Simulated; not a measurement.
# V_N-V_Al in AlN (F-43m), charge +1, part 2 of 2

Wanted: the geometry of V_N-V_Al at charge +1 in AlN (F-43m), and the states that it brings. We take a cell of 54 host atoms with 1 N and 1 Al taken out.

Plane-wave PAW DFT, r2SCAN; relaxation and single points of a defect supercell at fixed charge in a uniform background.

So far: The starting structure; Relaxation, r2SCAN.

### 2. Relaxation, r2SCAN (continued)

Level of this step: plane-wave PAW DFT, r2SCAN; relaxation of all atoms of a defect supercell at fixed charge in a uniform background; PAW set soft_1.

Relaxation path:

| step | energy less that of the first step (eV) | largest force component (eV/Å) |
| --- | --- | --- |
| 1 | 0.0000 | 2.3287 |
| 2 | -1.9243 | 1.1971 |
| 3 | -2.5296 | 0.2679 |
| 4 | -2.5284 | 0.2995 |
| 5 | -2.5397 | 0.0162 |

Relaxation step 4 was tried and not accepted.

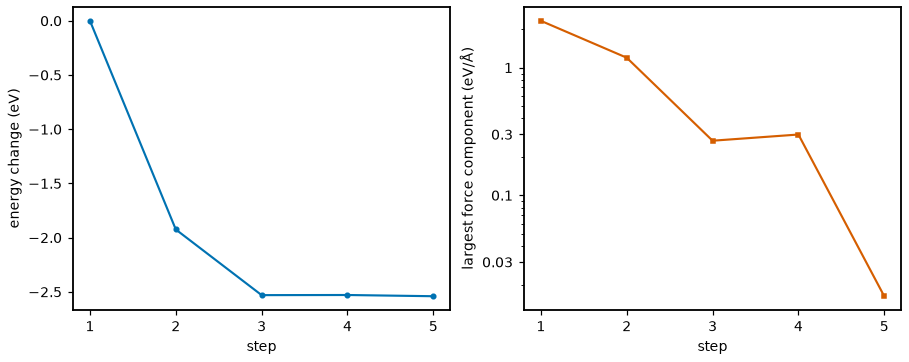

Energy and largest force along the relaxation.

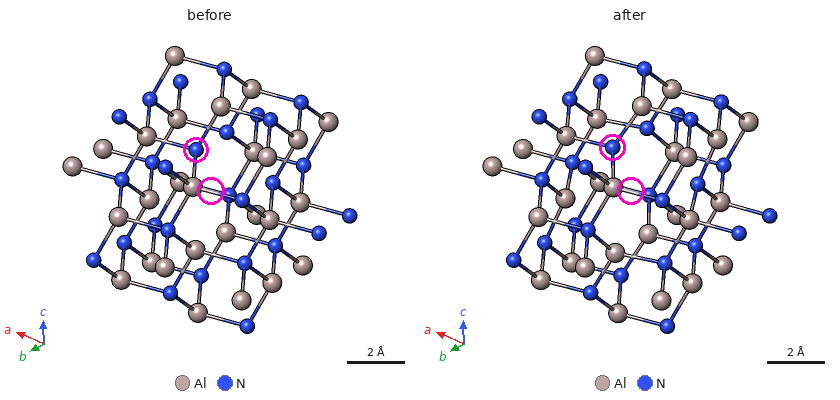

Before and after: the atoms that start within 5 Å of the centre. N28, which moves most, is ringed if it is among them. A ring with no atom in it marks the empty centre.

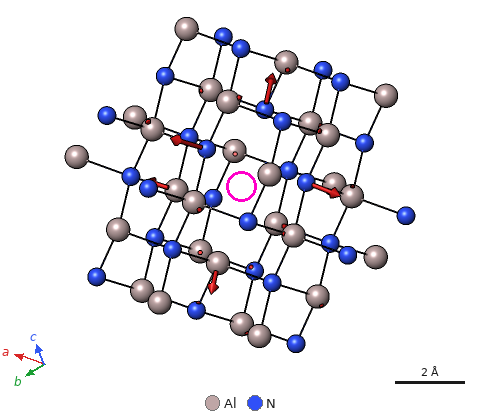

Displacements in the relaxation from the typed sites near the centre, exaggerated, the mean shift taken out; the longest in the cell stands for 0.23 Å. A ring marks the centre wherever it is empty.

The atoms that moved most (Å, from the sites as typed, ahead of the random displacement, the mean shift of all atoms taken out):

| atom | dx | dy | dz | length |
| --- | --- | --- | --- | --- |
| N28 | 0.134 | 0.135 | 0.137 | 0.234 |
| N24 | -0.116 | 0.116 | -0.111 | 0.198 |
| N12 | 0.108 | -0.109 | -0.103 | 0.184 |
| Al27 | -0.087 | -0.088 | -0.090 | 0.153 |
| Al43 | -0.091 | 0.081 | 0.088 | 0.150 |
| Al31 | 0.083 | -0.089 | 0.085 | 0.148 |
| Al25 | -0.004 | -0.004 | -0.031 | 0.031 |
| Al45 | -0.021 | 0.018 | 0.000 | 0.028 |

The largest force component ends at 0.0162 eV/Å, within the tolerance of 0.02 eV/Å. The energy fell by 2.54 eV, counted from the randomly displaced start.

The atoms nearest to the centre after the run:

| atom | distance (Å) |
| --- | --- |
| Al43 | 2.517 |
| Al31 | 2.519 |
| Al27 | 2.519 |
| N12 | 2.557 |
| N24 | 2.566 |
| N28 | 2.602 |
| N38 | 3.219 |
| N22 | 3.220 |
| N44 | 3.222 |
| N10 | 3.224 |
| N32 | 3.225 |
| Al39 | 3.229 |
| N16 | 3.229 |
| Al17 | 3.233 |
| Al11 | 3.234 |
| Al23 | 3.235 |

### 3. Single point

The relaxed structure is kept and the sampling changed to a 2×2×2 shifted mesh. This run also reports how far each state near the gap is spread, and the spin density at the nuclei.

The sampling is now a 2×2×2 shifted mesh.

File qp1_M1.point/input.yaml:

```yaml
crystal:
  checkpoint: "../qp1_M1.relax.run"
  host: checkpoint
total_charge: 1
basis:
  ecutwfc: 500
  xc_grid: 2
hamiltonian:
  xc: r2scan
  pseudopotentials: { kind: paw, paw: { folder: soft_1 } }
kpoints:
  mp_grid: { grid: [2, 2, 2], shift: [0.5, 0.5, 0.5] }
magnetization:
  spin_polarized: true
  initial_magnetization: 1
  spin_locking: { lock_magnetization: hard }
scf:
  occupations: { method: fermi_dirac, width: 0.01 }
  max_iter: 80
output:
  forces: true
  eigenvalues: true
  charged_corrections:
    epsilon: 4.64
    static_epsilon: 8.51
    defect_position: [0.375, 0.375, 0.541667]
  eigenstates: { localisation: true }
  populations: true
  efg: {}
checkpoint:
  read: "../qp1_M1.relax.run"
  write: "../qp1_M1.point.run"
  compress: false
  write_wavefunctions: false
  write_every: 100000
```

On the command line:

```console
$ dft run input.yaml --threads 4 --pin off --max-ram 7536MiB --backend cpu --events-out ev --progress --plain --runs-dir out
```

Numbers of over 12 decimals in the logs are rounded to 6 here.

The program printed:

```text
[...]
crystal.checkpoint: the structure is that of <dir>, a `relax` run, at its step 5: its result, under r2scan at a charge of 1 e; 52 atoms read, 0 with a starting moment; crystal.structure_sha256 for this input is
[...]
Crystal: 52 atoms, lattice volume = 563.102 Å³
Basis set: ecut = 500 eV, 14331 PW (Γ), exchange–correlation on 144×144×144 points (8 copies of the dense FFT grid, shifted against one another)
Bands: 156, of which v1, the nominal top of the filled ones, is band 104 counted from 1 (103 counted from 0)
Symmetry: 1 space group operations
[...]
k-points: 4 of 8 (time reversal used)
[...]
Stability of the state it starts from, as read at its close in the collinear treatment: not read, because the mixer in use, unlike msr1, does not test its closes by its own steps (another_mixer); its run was given moments
Starting moments: Σ|m| = 1 μB on 52 of 52 sites; this step starts from the density that it was given
[...]
SCF iter  13: F=-24139.109627 eV  HF=-24139.109627 eV  |F-HF|=1.10e-8  |Δ(HF+E_count)|=   1.32e-8  Δρ=1.65e-6 (↑1.00e-6 ↓1.65e-6)  dr2=3.94e-8  dr2_τ=3.04e-10  dr2_m=1.64e-9  M=1.000 μB ∫|m|=2.854 μB  ethr=4.59e-11  ⟨swp⟩=5.0  Hψ=3413  notcnv=0
SCF 1 converged in 13 iterations: F = -24139.109627 eV  dr2 = 3.94e-8
[...]
this state was not tested for a lower state beside it, because the mixer in use, unlike msr1, does not test its closes by its own steps (another_mixer; see scf.mixing.algorithm and scf.lower_state_search)
SCF converged after 13 iterations
Magnetization: 1.0000 μB (104.0000 up, 103.0000 down)
Absolute magnetization: 2.8599 μB (∫|ρ↑−ρ↓|, with the PAW one-centre terms)
[...]
Per-site moments (μB) at R_I (Å): [(2.9858794976943695e-5, 0.778759), (-0.00155352, 0.773222), (-0.00153958, 0.773222), [... 49 left out ...]
Free energy (F): -24139.109627 eV
[...]
Internal energy: -24139.109626 eV  (E = F + TS)
E sigma→0 (E₀):  -24139.109627 eV
Entropy (-TS):   -0.000001 eV (-0.000 meV/atom)
Fermi energy:    7.644761 (↑ 7.493029, ↓ 7.644761) eV
[...]
--- Forces (eV/Å), atoms counted from 1 ---
  atom   1  Al     0.02882627     0.02925206     0.06092434
  atom   2  N     -0.02115849    -0.02479613    -0.10118593
  [... 7 atoms left out ...]
  atom  10  N     -0.00158217    -0.01594927    -0.00231417
  [... 1 atom left out ...]
  atom  12  N     -0.08844463     0.05404247     0.00230529
  [... 9 atoms left out ...]
  atom  22  N     -0.02396218    -0.00576066    -0.00081479
  [... 1 atom left out ...]
  atom  24  N      0.06263853    -0.10154797     0.01449812
  [... 2 atoms left out ...]
  atom  27  Al    -0.09883612    -0.09763577    -0.10148275
  atom  28  N     -0.09886187    -0.10642640    -0.13400302
  [... 2 atoms left out ...]
  atom  31  Al     0.16706780    -0.09675748     0.14121769
  [... 6 atoms left out ...]
  atom  38  N     -0.00544736    -0.06874893    -0.01120026
  [... 4 atoms left out ...]
  atom  43  Al    -0.09484666     0.17172663     0.13585275
  atom  44  N     -0.02956251    -0.08513804    -0.07162949
  [... 8 atoms left out ...]
  max |Σ_I F_I| component: 1.35e-2 eV/Å
--- PAW observables at the nuclei: V_zz in 10²¹ V/m², potentials from the cell's mean, atoms counted from 1 ---
  [... 18 lines on atoms farther from the defect left out ...]
  atom  10  N  V_zz =    +1.153393   η = 0.3096   by run symmetry: allowed
            electrostatic potential = -515.717215 V   contact ρ = 1411.166889 e/Å³   contact ρ_s (e/Å³): all electrons -0.093855, valence -0.114541
  [... 2 lines on atoms farther from the defect left out ...]
  atom  12  N  V_zz =    +5.904089   η = 0.0231   by run symmetry: allowed
[...]
atom  22  N  V_zz =    +1.160698   η = 0.2954   by run symmetry: allowed
[...]
atom  24  N  V_zz =    +6.231211   η = 0.0221   by run symmetry: allowed
[...]
atom  27  Al V_zz =    +7.152694   η = 0.0259   by run symmetry: allowed
[...]
atom  28  N  V_zz =    +7.308709   η = 0.0261   by run symmetry: allowed
[...]
atom  31  Al V_zz =    +7.039688   η = 0.0583   by run symmetry: allowed
[...]
atom  38  N  V_zz =    +1.169155   η = 0.3347   by run symmetry: allowed
[...]
atom  43  Al V_zz =    +7.060451   η = 0.0627   by run symmetry: allowed
[...]
atom  44  N  V_zz =    +1.172321   η = 0.2718   by run symmetry: allowed
[...]
--- Charged-cell corrections in eV (Makov–Payne, q = +1.000 e, ε = 4.640 of the electrons, 8.510 with the ions) ---
[...]
E_corr1          = +0.542727  (monopole, q²α_M/2εL)
  F Makov-Payne    = n/a  (the rows are of the electrons' constant alone; dft place-levels tells what screens the charge)
[...]
--- Band table (eV; the first three rows and the last of 8) ---
[...]
[... further k-points left out ...]
--- Löwdin populations: 52 sites ---
  site symbol       q [e]    m [muB]
     0     Al      1.8727     0.0002
     1      N      6.0429    -0.0017
  [... 7 atoms left out ...]
     9      N      6.0348    -0.0199
  [... 1 atom left out ...]
    11      N      5.8709     0.5310
  [... 9 atoms left out ...]
    21      N      6.0348    -0.0197
  [... 1 atom left out ...]
    23      N      5.8595     0.5588
  [... 2 atoms left out ...]
    26     Al      1.9500    -0.1886
    27      N      5.8235     0.6449
  [... 2 atoms left out ...]
    30     Al      1.9548    -0.1958
  [... 6 atoms left out ...]
    37      N      6.0345    -0.0190
  [... 4 atoms left out ...]
    42     Al      1.9538    -0.1946
    43      N      6.0353    -0.0202
  [... 8 atoms left out ...]
  spilling = 0.008095 (of n_electrons = 207.000000)
```

Run time: 3.2 min. Hardware: 4 threads of Arm Neoverse N1, shared host; peak memory 2.8 GiB; 12 min of CPU time.

The column dr2 measures how far the density is from self-consistency, as an energy; F and HF (Harris–Foulkes) agree once it is small.

Under r2SCAN at a 2×2×2 shifted mesh the largest force component on this structure is 0.17 eV/Å, so it isn't at rest in these settings.

States next to the filling edge at the first k-point, on the run's own zero (eigenstates.tsv). The participation number counts the atoms that a state is spread over, of 52; bands count from 0.

| spin | band | energy (eV) | occupation | participation | largest share on | share |
| --- | --- | --- | --- | --- | --- | --- |
| down | 97 | 5.888 | 1.00 | 29.5 | N28 | 0.09 |
| down | 98 | 5.992 | 1.00 | 21.9 | N34 | 0.08 |
| down | 99 | 6.086 | 1.00 | 27.4 | N50 | 0.06 |
| down | 100 | 6.134 | 1.00 | 20.7 | N28 | 0.09 |
| down | 101 | 6.590 | 1.00 | 7.8 | N12 | 0.22 |
| down | 102 | 6.946 | 1.00 | 11.5 | Al31 | 0.15 |
| down | 103 | 8.021 | 0.00 | 3.3 | N28 | 0.53 |
| down | 104 | 8.104 | 0.00 | 3.7 | N24 | 0.40 |
| down | 105 | 10.861 | 0.00 | 13.4 | Al27 | 0.18 |
| down | 106 | 11.191 | 0.00 | 14.2 | Al31 | 0.15 |
| down | 107 | 11.346 | 0.00 | 42.7 | Al9 | 0.04 |
| up | 98 | 5.843 | 1.00 | 32.8 | N50 | 0.05 |
| up | 99 | 5.873 | 1.00 | 25.7 | N28 | 0.07 |
| up | 100 | 6.047 | 1.00 | 25.8 | N48 | 0.07 |
| up | 101 | 6.065 | 1.00 | 27.1 | N50 | 0.06 |
| up | 102 | 6.179 | 1.00 | 7.9 | N28 | 0.28 |
| up | 103 | 6.515 | 1.00 | 5.3 | N12 | 0.30 |
| up | 104 | 8.456 | 0.00 | 8.0 | Al31 | 0.20 |
| up | 105 | 11.196 | 0.00 | 23.3 | Al27 | 0.11 |
| up | 106 | 11.333 | 0.00 | 43.1 | Al21 | 0.04 |
| up | 107 | 11.402 | 0.00 | 38.8 | Al43 | 0.06 |
| up | 108 | 11.645 | 0.00 | 40.5 | Al27 | 0.07 |

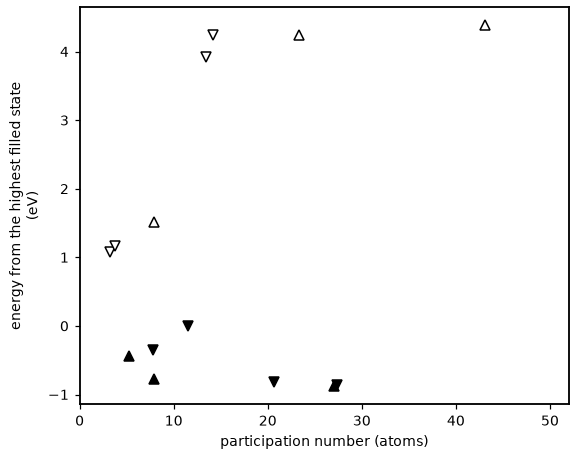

States next to the filling edge at the first k-point: energy against spread. Filled marks are occupied, open marks empty; triangles up and down are the spins.

Under r2SCAN at the first k-point of a 2×2×2 shifted mesh, the highest filled state is spin down, spread over 12 of 52 atoms, and the lowest empty one, 1.08 eV above it, is spin down, spread over 3 of 52 atoms.

Valence electrons by atom (Löwdin), nearest atoms first, with the excess over far atoms of the same element, which can also hold differences between inequivalent host sites (the log counts sites from 0):

| atom | distance from the centre (Å) | electrons | excess |
| --- | --- | --- | --- |
| Al43 | 2.52 | 1.954 | 0.081 |
| Al31 | 2.52 | 1.955 | 0.082 |
| Al27 | 2.52 | 1.950 | 0.077 |
| N12 | 2.56 | 5.871 | -0.167 |
| N24 | 2.57 | 5.860 | -0.179 |
| N28 | 2.60 | 5.824 | -0.215 |
| N38 | 3.22 | 6.034 | -0.004 |
| N22 | 3.22 | 6.035 | -0.003 |

The largest moments in the atoms' spheres: N28 0.43, N24 0.37, N12 0.36, N34 0.06, N46 0.06, N52 0.05 μB.

From the caveats of place-levels on the r2SCAN run of this state at a 2×2×2 shifted mesh, each cut to its opening words:

- charge +1 (1 μB): the far atoms show a dipole or second moment of the defect's charge, for which the correction takes or leaves out 0.447 eV: further moments aren't read, and [...]
- charge +1 (1 μB): flagged: stability check not made

### 4. Outcome

```yaml
charge: +1
total_moment: 1.00 μB, locked in the input
energy_gained_in_the_first_finished_relaxation_of_this_state_as_set_up: 2.54 eV, from the randomly displaced start
largest_displacement_from_the_ideal_sites: 0.23 Å
atoms_nearest_to_the_centre: Al 2.52, Al 2.52, Al 2.52, N 2.56, N 2.57, N 2.60 Å
correction_by_place_levels_image_charge_and_alignment_r2scan: -0.24 eV
highest_filled_state_at_the_first_k_point: spin down, spread over 12 of 52 atoms
lowest_empty_state_at_the_first_k_point: 1.08 eV above it, spin down, spread over 3 of 52 atoms
largest_moment_in_an_atom_s_sphere: 0.43 μB on N28
```

**Reading.** At charge +1 the cell relaxes by 2.54 eV from its start (a figure that depends in part on that start) in its first finished relaxation; after the last one (r2SCAN) atoms stand up to 0.23 Å from the ideal sites; at the first k-point the highest filled state is spread over 12 of 52 atoms and the lowest empty one lies 1.08 eV above it. place-levels (r2SCAN) holds charge +1 at 1 μB, and puts (+2/+1) at 0.70 eV and (+1/0) at 1.40 eV above the valence top, with a gap of 3.92 eV. The energy fell by 2.540 eV from the randomly displaced start; against the sites as typed, N28 ends farthest off, by 0.23 Å, once the mean shift is taken out. Against a neutral run at the same places, place-levels reads the difference in charge as narrow (1.13 Å where it is widest against the cell, wide from 1.31 Å); the carrier so read can be that of either run. Limits: r2SCAN makes the gap too small and tends to spread out bound carriers; force components of up to 0.17 eV/Å remain in a run at the final settings.

[Logs are printed without paths, hosts, clocks, repeated set-up lines and the standing remarks that a program may print on its own settings, such as how far it seeks lower states.]

[Hosts, paths, dates, database ids (printed as entryN), source tags and the programs' standing remarks are cut or masked in the printed files.]

[A defect's name tells the site on which it was built; relaxed atoms can leave that site.]

[For some hosts the program warned that the k-mesh of the response run may be too coarse for force constants and the static dielectric constant; such warnings are not shown here.]
